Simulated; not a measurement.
# N on the O site in YOF: how the atoms around it move

N on the O site in YOF, a crystal with space group R3̄m: neutral, in a supercell of 36 atoms whose total spin moment was set to 1 μB. The atoms were relaxed with LDA.

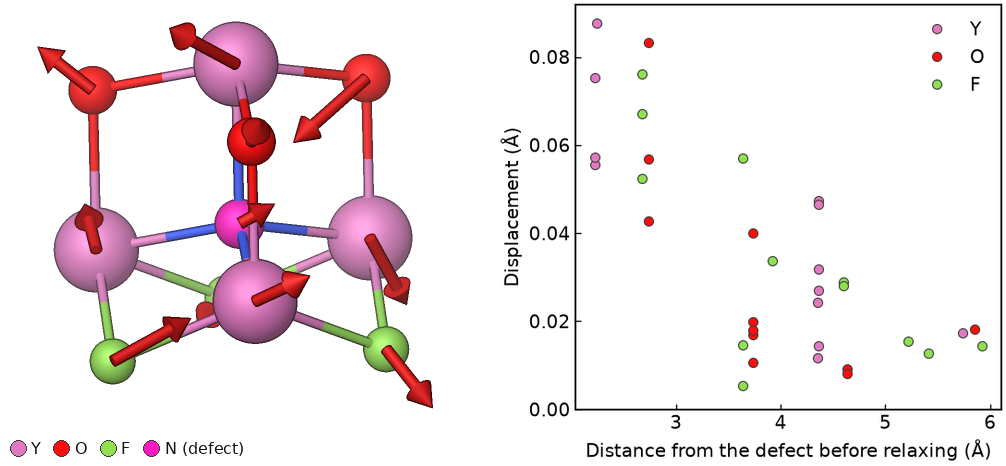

Left: the surroundings of the defect before relaxing, with arrows 17 times as long as the displacements. Right: how far each other atom moves.

The nearest neighbours of the N atom are four Y. Their distance from it grows from 2.23 to 2.27 Å on average. Most of their motion is sideways. The largest displacement of another atom is 0.09 Å; beyond 3.3 Å, half the shortest distance between a defect and its periodic image, no atom moves by more than 0.06 Å.

Cost of the run (relaxation of atoms, LDA, spin-polarised, Y12NO11F12, 36 atoms, k-mesh 1×1×1, cutoff 420 eV): 1.9 min of wall time on 2 threads of Arm Neoverse N1, shared host.
